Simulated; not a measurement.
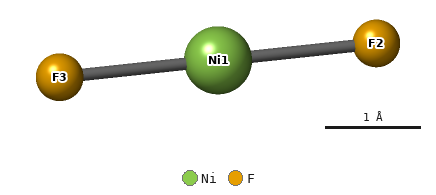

**Figure 1.** The structure as given in the input (ball-and-stick view, seen at a tilt; atoms are numbered from 1 in the order of the input). Sticks mark near contacts.

**Run report: NiF2, molecular dynamics**

The run: molecular dynamics of NiF2, multiplicity 3. Method and program: UKS BLYP-d4/6-31G*.

The geometry comes from this level: PBE-D4/def2-TZVP. Figures and captions count atoms from 1; the log counts them from 0 in places.

## Input
```yaml
crystal:
  periodic: [false, false, false]
  atoms:
    - {symbol: Ni, position_ang: [-0.000124, -0.000073, -0.000006]}
    - {symbol: F, position_ang: [-0.017254, -0.021381, 1.710525]}
    - {symbol: F, position_ang: [0.017378, 0.021454, -1.710529]}
basis:
  gaussian: {orbitals: "6-31G*"}
magnetization: {spin_polarized: true, initial_magnetization: 2}
hamiltonian: {xc: {name: BLYP}, dispersion: d4}
md: {timestep: 0.5 fs, n_steps: 20, ensemble: nvt_langevin, temperature: 1000, initial_velocities: maxwell_boltzmann, friction: 0.01, seed: 966}
scf: {omitted_lower_state_checks: [starts]}
```

Run on 2 threads of Intel Xeon, 163 GiB of memory available, shared host.

Launch command:
```bash
dft run in.yaml --threads 2 --pin off --events-out ev --progress --plain --max-ram 4352MiB
```

## The program's output
```
Functional definition: BLYP
  name "BLYP"
  cite "Becke, Phys. Rev. A 38, 3098 (1988) doi:10.1103/PhysRevA.38.3098"
  cite "Lee, Yang & Parr, Phys. Rev. B 37, 785 (1988) doi:10.1103/PhysRevB.37.785"
  parameter beta = 0.0042
  parameter a = 0.04918
  parameter b = 0.132
  parameter c = 0.2533
  parameter d = 0.349
  exchange = b88_x(beta = beta)
  correlation = lyp_c(a = a, b = b, c = c, d = d)
these checks for a lower state are left out or cut short: starts
619 factors; their error is unknown
mean field evaluation 1: about -46468.4796 eV, gradient 3.8e1 eV
mean field evaluation 2: about -46387.3263 eV, gradient 1.6e2 eV
mean field evaluation 4: about -46473.1412 eV, gradient 1.5e1 eV
mean field evaluation 8: about -46473.8670 eV, gradient 5.2e-2 eV
mean field evaluation 16: about -46473.8063 eV, gradient 2.6e-4 eV
mean field evaluation 32: about -46473.8454 eV, gradient 4.1e-6 eV
mean field -46473.84537197 eV, -1707.8823163160 hartree, gradient 3.2e-10 eV, S^2 2.004067; 0 other end points of the search recorded, 0 dependent functions left out
the calculation of the forces begins
reference -46473.84566933 eV, -1707.8823272438 hartree; 24, 22 occupied and 42, 44 virtual orbitals, 619 factors
md step     0: t =     0.00 fs  T =   666.7 K  F+E_penalty+E_count = -46473.91054413 eV  E_kin = 0.258520 eV  (318 SCF iters)
these checks for a lower state are left out or cut short: starts, cluster_reference, orbital_swaps, neighbouring_geometries, increment
619 factors; their error is unknown
mean field evaluation 64: about -46473.8434 eV, gradient 1.8e-4 eV
mean field -46473.84344246 eV, -1707.8822454080 hartree, gradient 3.5e-9 eV, S^2 2.004066; 0 other end points of the search recorded, 0 dependent functions left out
[... from here on the field's lines of each further geometry are left out, up to the last ...]
md step     1: t =     0.50 fs  T =   656.1 K  F+E_penalty+E_count = -46473.90859403 eV  E_kin = 0.254439 eV  (165 SCF iters)
md step     2: t =     1.00 fs  T =   590.7 K  F+E_penalty+E_count = -46473.90540249 eV  E_kin = 0.229066 eV  (105 SCF iters)
md step     3: t =     1.50 fs  T =   619.9 K  F+E_penalty+E_count = -46473.90141083 eV  E_kin = 0.240401 eV  (108 SCF iters)
md step     4: t =     2.00 fs  T =   542.8 K  F+E_penalty+E_count = -46473.89689571 eV  E_kin = 0.210503 eV  (113 SCF iters)
md step     5: t =     2.50 fs  T =   531.2 K  F+E_penalty+E_count = -46473.89186602 eV  E_kin = 0.205994 eV  (99 SCF iters)
md step     6: t =     3.00 fs  T =   548.2 K  F+E_penalty+E_count = -46473.88636232 eV  E_kin = 0.212593 eV  (115 SCF iters)
md step     7: t =     3.50 fs  T =   501.3 K  F+E_penalty+E_count = -46473.88084186 eV  E_kin = 0.194409 eV  (114 SCF iters)
md step     8: t =     4.00 fs  T =   482.5 K  F+E_penalty+E_count = -46473.87612581 eV  E_kin = 0.187110 eV  (84 SCF iters)
md step     9: t =     4.50 fs  T =   410.6 K  F+E_penalty+E_count = -46473.87238750 eV  E_kin = 0.159212 eV  (85 SCF iters)
md step    10: t =     5.00 fs  T =   424.7 K  F+E_penalty+E_count = -46473.86921182 eV  E_kin = 0.164684 eV  (83 SCF iters)
md step    11: t =     5.50 fs  T =   472.6 K  F+E_penalty+E_count = -46473.86562534 eV  E_kin = 0.183255 eV  (83 SCF iters)
md step    12: t =     6.00 fs  T =   459.6 K  F+E_penalty+E_count = -46473.86170548 eV  E_kin = 0.178240 eV  (143 SCF iters)
md step    13: t =     6.50 fs  T =   418.0 K  F+E_penalty+E_count = -46473.85859327 eV  E_kin = 0.162074 eV  (132 SCF iters)
md step    14: t =     7.00 fs  T =   377.2 K  F+E_penalty+E_count = -46473.85665730 eV  E_kin = 0.146262 eV  (83 SCF iters)
md step    15: t =     7.50 fs  T =   347.6 K  F+E_penalty+E_count = -46473.85611301 eV  E_kin = 0.134792 eV  (53 SCF iters)
md step    16: t =     8.00 fs  T =   397.3 K  F+E_penalty+E_count = -46473.85664459 eV  E_kin = 0.154084 eV  (83 SCF iters)
md step    17: t =     8.50 fs  T =   401.9 K  F+E_penalty+E_count = -46473.85791164 eV  E_kin = 0.155854 eV  (55 SCF iters)
md step    18: t =     9.00 fs  T =   409.6 K  F+E_penalty+E_count = -46473.85951245 eV  E_kin = 0.158825 eV  (85 SCF iters)
md step    19: t =     9.50 fs  T =   398.4 K  F+E_penalty+E_count = -46473.86135509 eV  E_kin = 0.154476 eV  (51 SCF iters)
the calculation of the forces begins
reference -46473.79812959 eV, -1707.8805801905 hartree; 24, 22 occupied and 42, 44 virtual orbitals, 619 factors
these checks for a lower state are left out or cut short: starts
619 factors; their error is unknown
mean field -46473.79783334 eV, -1707.8805693035 hartree, gradient 7.0e-6 eV, S^2 2.004077; 0 other end points of the search recorded, 0 dependent functions left out
the calculation of the forces begins
reference -46473.79812959 eV, -1707.8805801905 hartree; 24, 22 occupied and 42, 44 virtual orbitals, 619 factors
md step    20: t =    10.00 fs  T =   324.6 K  F+E_penalty+E_count = -46473.86300545 eV  E_kin = 0.125890 eV  (34 SCF iters)
```

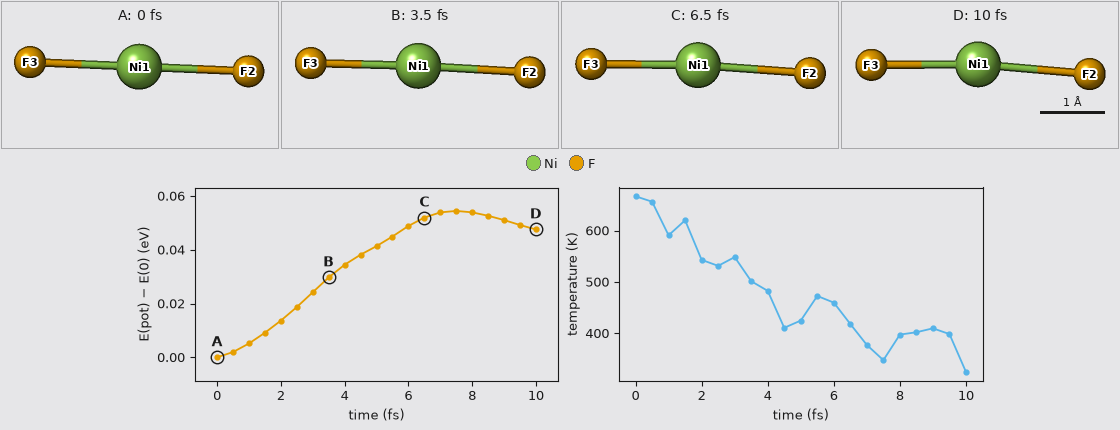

**Figure 2.** Frames of the molecular dynamics (ball-and-stick, seen at a tilt) above the curves, on which the letters mark them. The trajectory kept here has 21 frames over 10 fs. The temperature starts at 667 K, ranges from 325 to 667 K and averages 403 K over the second half. The potential energy ends 0.048 eV above its first value. After an unweighted best fit of the last frame on the first, the root-mean-square displacement is 0.05 Å.

```
Total energy: -46473.86330170 eV, -1707.8829752216 hartree
Atom 0 at    -0.020875     0.022236    -0.017789 Å, force     0.151317    -0.114473     2.104705 eV/Å
Atom 1 at     0.077321    -0.056916     1.729002 Å, force    -0.128527     0.093910    -1.527549 eV/Å
Atom 2 at     0.042157     0.007118    -1.690950 Å, force    -0.022790     0.020563    -0.577157 eV/Å
Dipole moment:    -0.046790     0.027775    -0.054011 e Å
Checks for a lower state left out: starts
```

## Trajectory as extended XYZ (Å, eV, eV/Å), 21 frames, from step=0 to step=20
```
3
Properties=species:S:1:pos:R:3:forces:R:3 step=0 time_fs=0.0 energy=-46473.91054 temperature=666.7
Ni   -0.0001   -0.0001    0.0000    0.0003   0.0002   0.0000
F    -0.0173   -0.0214    1.7105    0.0053   0.0067  -0.5443
F     0.0174    0.0215   -1.7105   -0.0057  -0.0069   0.5443
3
Properties=species:S:1:pos:R:3:forces:R:3 step=1 time_fs=0.5 energy=-46473.90859 temperature=656.1
Ni   -0.0017    0.0010   -0.0019    0.0047  -0.0078   0.2759
F    -0.0135   -0.0235    1.7148    0.0026   0.0114  -0.7100
F     0.0184    0.0205   -1.7085   -0.0074  -0.0036   0.4341
3
Properties=species:S:1:pos:R:3:forces:R:3 step=2 time_fs=1.0 energy=-46473.90540 temperature=590.7
Ni   -0.0033    0.0020   -0.0038    0.0099  -0.0157   0.5313
F    -0.0097   -0.0259    1.7187   -0.0012   0.0165  -0.8608
F     0.0192    0.0199   -1.7067   -0.0087  -0.0008   0.3294
3
Properties=species:S:1:pos:R:3:forces:R:3 step=3 time_fs=1.5 energy=-46473.90141 temperature=619.9
Ni   -0.0047    0.0030   -0.0057    0.0155  -0.0239   0.7713
F    -0.0056   -0.0285    1.7220   -0.0058   0.0221  -0.9948
F     0.0198    0.0193   -1.7050   -0.0097   0.0019   0.2235
3
Properties=species:S:1:pos:R:3:forces:R:3 step=4 time_fs=2.0 energy=-46473.89690 temperature=542.8
Ni   -0.0060    0.0041   -0.0075    0.0216  -0.0324   0.9959
F    -0.0013   -0.0312    1.7249   -0.0113   0.0280  -1.1120
F     0.0206    0.0188   -1.7032   -0.0103   0.0044   0.1162
3
Properties=species:S:1:pos:R:3:forces:R:3 step=5 time_fs=2.5 energy=-46473.89187 temperature=531.2
Ni   -0.0071    0.0052   -0.0091    0.0277  -0.0408   1.2118
F     0.0027   -0.0341    1.7276   -0.0171   0.0341  -1.2174
F     0.0216    0.0188   -1.7012   -0.0106   0.0067   0.0056
3
Properties=species:S:1:pos:R:3:forces:R:3 step=6 time_fs=3.0 energy=-46473.88636 temperature=548.2
Ni   -0.0082    0.0063   -0.0106    0.0343  -0.0494   1.4197
F     0.0069   -0.0370    1.7301   -0.0237   0.0405  -1.3128
F     0.0229    0.0187   -1.6990   -0.0106   0.0089  -0.1070
3
Properties=species:S:1:pos:R:3:forces:R:3 step=7 time_fs=3.5 energy=-46473.88084 temperature=501.3
Ni   -0.0094    0.0073   -0.0120    0.0417  -0.0578   1.6030
F     0.0114   -0.0398    1.7321   -0.0310   0.0469  -1.3940
F     0.0243    0.0181   -1.6971   -0.0107   0.0109  -0.2090
3
Properties=species:S:1:pos:R:3:forces:R:3 step=8 time_fs=4.0 energy=-46473.87613 temperature=482.5
Ni   -0.0107    0.0083   -0.0131    0.0498  -0.0655   1.7470
F     0.0161   -0.0425    1.7336   -0.0389   0.0529  -1.4544
F     0.0257    0.0175   -1.6956   -0.0109   0.0126  -0.2926
3
Properties=species:S:1:pos:R:3:forces:R:3 step=9 time_fs=4.5 energy=-46473.87239 temperature=410.6
Ni   -0.0118    0.0094   -0.0140    0.0582  -0.0722   1.8540
F     0.0210   -0.0447    1.7345   -0.0469   0.0583  -1.4970
F     0.0271    0.0168   -1.6944   -0.0113   0.0140  -0.3570
3
Properties=species:S:1:pos:R:3:forces:R:3 step=10 time_fs=5.0 energy=-46473.86921 temperature=424.7
Ni   -0.0131    0.0105   -0.0146    0.0669  -0.0782   1.9398
F     0.0258   -0.0466    1.7351   -0.0551   0.0631  -1.5298
F     0.0287    0.0160   -1.6934   -0.0118   0.0151  -0.4099
3
Properties=species:S:1:pos:R:3:forces:R:3 step=11 time_fs=5.5 energy=-46473.86562 temperature=472.6
Ni   -0.0145    0.0115   -0.0154    0.0763  -0.0836   2.0326
F     0.0309   -0.0482    1.7357   -0.0641   0.0676  -1.5648
F     0.0301    0.0154   -1.6924   -0.0121   0.0160  -0.4678
3
Properties=species:S:1:pos:R:3:forces:R:3 step=12 time_fs=6.0 energy=-46473.86171 temperature=459.6
Ni   -0.0158    0.0126   -0.0161    0.0856  -0.0890   2.1322
F     0.0362   -0.0496    1.7364   -0.0735   0.0723  -1.6001
F     0.0314    0.0145   -1.6911   -0.0121   0.0167  -0.5321
3
Properties=species:S:1:pos:R:3:forces:R:3 step=13 time_fs=6.5 energy=-46473.85859 temperature=418.0
Ni   -0.0170    0.0140   -0.0166    0.0941  -0.0942   2.2147
F     0.0413   -0.0509    1.7368   -0.0821   0.0769  -1.6232
F     0.0326    0.0130   -1.6898   -0.0120   0.0173  -0.5914
3
Properties=species:S:1:pos:R:3:forces:R:3 step=14 time_fs=7.0 energy=-46473.85666 temperature=377.2
Ni   -0.0179    0.0152   -0.0170    0.1023  -0.0985   2.2678
F     0.0463   -0.0520    1.7366   -0.0901   0.0808  -1.6335
F     0.0338    0.0115   -1.6889   -0.0122   0.0177  -0.6343
3
Properties=species:S:1:pos:R:3:forces:R:3 step=15 time_fs=7.5 energy=-46473.85611 temperature=347.6
Ni   -0.0187    0.0165   -0.0175    0.1104  -0.1020   2.2833
F     0.0512   -0.0529    1.7358   -0.0973   0.0840  -1.6314
F     0.0348    0.0104   -1.6888   -0.0130   0.0180  -0.6519
3
Properties=species:S:1:pos:R:3:forces:R:3 step=16 time_fs=8.0 energy=-46473.85664 temperature=397.3
Ni   -0.0194    0.0177   -0.0179    0.1187  -0.1052   2.2690
F     0.0562   -0.0538    1.7345   -0.1042   0.0868  -1.6201
F     0.0359    0.0095   -1.6892   -0.0145   0.0184  -0.6490
3
Properties=species:S:1:pos:R:3:forces:R:3 step=17 time_fs=8.5 energy=-46473.85791 temperature=401.9
Ni   -0.0199    0.0191   -0.0180    0.1270  -0.1079   2.2411
F     0.0615   -0.0546    1.7331   -0.1107   0.0890  -1.5999
F     0.0371    0.0088   -1.6895   -0.0162   0.0188  -0.6411
3
Properties=species:S:1:pos:R:3:forces:R:3 step=18 time_fs=9.0 energy=-46473.85951 temperature=409.6
Ni   -0.0202    0.0204   -0.0182    0.1347  -0.1099   2.2075
F     0.0668   -0.0550    1.7314   -0.1167   0.0907  -1.5752
F     0.0386    0.0082   -1.6899   -0.0180   0.0192  -0.6323
3
Properties=species:S:1:pos:R:3:forces:R:3 step=19 time_fs=9.5 energy=-46473.86136 temperature=398.4
Ni   -0.0205    0.0215   -0.0182    0.1430  -0.1120   2.1584
F     0.0722   -0.0557    1.7300   -0.1227   0.0922  -1.5496
F     0.0403    0.0077   -1.6905   -0.0202   0.0198  -0.6088
3
Properties=species:S:1:pos:R:3:forces:R:3 step=20 time_fs=10.0 energy=-46473.86300 temperature=324.6
Ni   -0.0209    0.0222   -0.0178    0.1513  -0.1145   2.1047
F     0.0773   -0.0569    1.7290   -0.1285   0.0939  -1.5275
F     0.0422    0.0071   -1.6909   -0.0228   0.0206  -0.5772
```

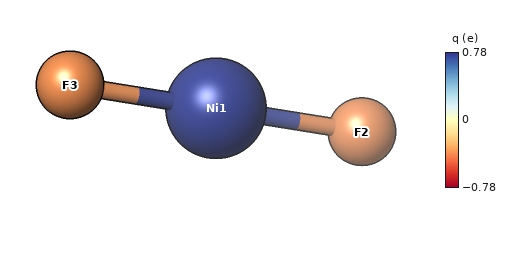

**Figure 3.** Mulliken charges, as the colour of each atom (ball-and-stick view, seen at a tilt; atoms are numbered from 1 in the order of the input). By element: Ni +0.75 and F −0.38 to −0.37 e.

## Summary

```csv
quantity,value
outcome,finished
mean temperature over the second half,403 K
trajectory,"20 steps, 10 fs"
ensemble,nvt_langevin
temperature in the input,1000 K
time step,0.5 fs
potential energy (last step),−46473.8633 eV
mean-field energy (last step),−46473.7981 eV
dispersion energy (last step),−0.0652 eV
⟨S²⟩ (last step),2.004
SCF solution under orbital rotations (last step),stable
largest force (length of the vector) (last step),2.113 eV/Å
dipole moment (last step),0.37 D
wall time,2.5 min (CPU time 4.8 min)
peak memory,0.24 GiB
```

## Notes

So short a trajectory is not equilibrated. The logged temperature at the start can lie below the typed one, since it is counted over all degrees of freedom. The temperature stays far from the 1000 K of the thermostat over the second half: the run isn't equilibrated.
